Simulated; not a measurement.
# Phonon dispersion of AlIr

AlIr (space group Pm3̄m, No. 221), a = 2.989 Å. The plot shows phonons computed with PBEsol by density-functional perturbation theory on 4 × 4 × 4 wavevectors (a plane-wave cutoff of 420 eV and 12 × 12 × 12 k-points), at the computed lattice constants. Acoustic and optical branches have colours of their own. The density of states beside it is slightly smoothed.

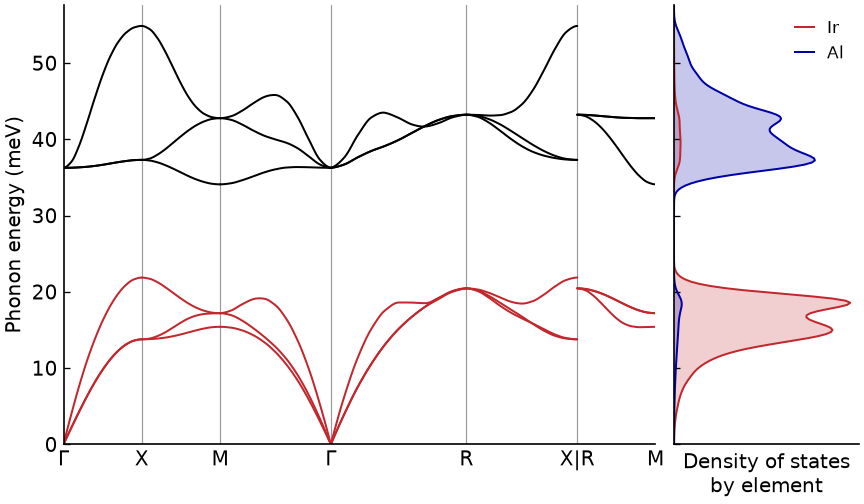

Six branches are drawn, three for each of the two atoms of the primitive cell. Between 21.9 and 34.1 meV there are no modes; this gap parts the acoustic from the optical branches. Under the gap Ir carries about 95 % of the kinetic energy, over it Al carries about 95 %. The slopes of the acoustic branches next to Γ give speeds of sound towards X of 3.1 km/s for the two transverse waves and 5.7 km/s for the longitudinal one. Along Γ–X, for example, the two lowest branches coincide: they are the transverse acoustic pair, which reaches 13.8 meV at X. With these modes the heat capacity at 300 K is 89 % of the Dulong–Petit value. The zero-point energy comes to 42.6 meV per atom.

The run says nothing on whether this crystal structure is the stable one.

The run (DFPT phonons, PBEsol, AlIr, 2 atoms, k-mesh 12×12×12, cutoff 420 eV, q-mesh 4×4×4) took 1.7 min on 4 threads of Arm Neoverse V2, shared host.
